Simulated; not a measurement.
Start from this file.

```xyz
12
Lattice="6.5020 0.0000 0.0000 0.0000 6.5020 0.0000 0.0000 0.0000 6.5020" Properties=species:S:1:pos:R:3 pbc="T T T"
In    1.6255    4.8765    4.8765
In    1.6255    1.6255    4.8765
Au    0.0000    0.0000    0.0000
In    1.6255    1.6255    1.6255
In    1.6255    4.8765    1.6255
Au    0.0000    3.2510    3.2510
In    4.8765    4.8765    1.6255
In    4.8765    1.6255    1.6255
Au    3.2510    0.0000    3.2510
In    4.8765    1.6255    4.8765
In    4.8765    4.8765    4.8765
Au    3.2510    3.2510    0.0000
```

**What does this file describe?**

The solid is In$_{2}$Au. Space group: Fm-3m (No. 225). Lattice: face-centred cubic. Its structure type: fluorite (CaF₂ type). Counting shared atoms by their share gives 8 In, 4 Au, or 12 atoms. Each In atom has four Au in a tetrahedral arrangement at 2.82 Å around it. Au is coordinated by eight In in a cubic arrangement at 2.82 Å. The bonds build a three-dimensional framework.

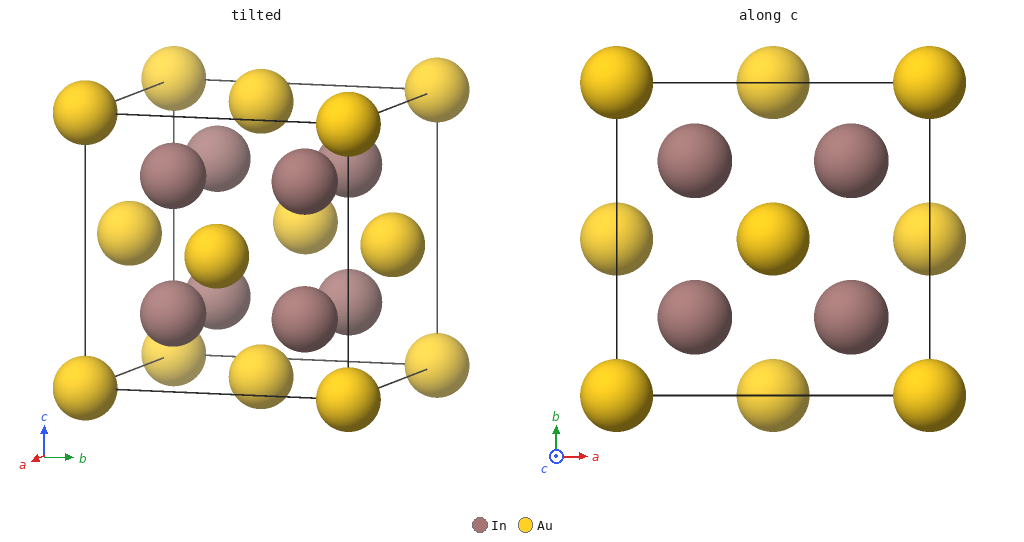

A spheres-only rendering, viewed slightly off an axis and along the c axis. Atoms at the boundary of the conventional unit cell (the box) are drawn once for each face, edge or corner they touch.

Its origin is a structure as deposited in the Crystallography Open Database. Earlier steps of the study may have refined or changed the cell and positions. It was run through an electronic-structure code as a DFT input.

Cost: the r2SCAN single point behind this (3 atoms in its input) needed 6.9 s of wall time on 2 threads of Intel Xeon Platinum 8581C (Emerald Rapids), with a peak memory of 0.61 GiB. Command: `dft run input.yaml --threads 2 --pin off --max-ram 5120MiB --backend cpu --events-out ev --progress --plain --runs-dir out`. The host was shared, so the time is rough. The program was a development build.
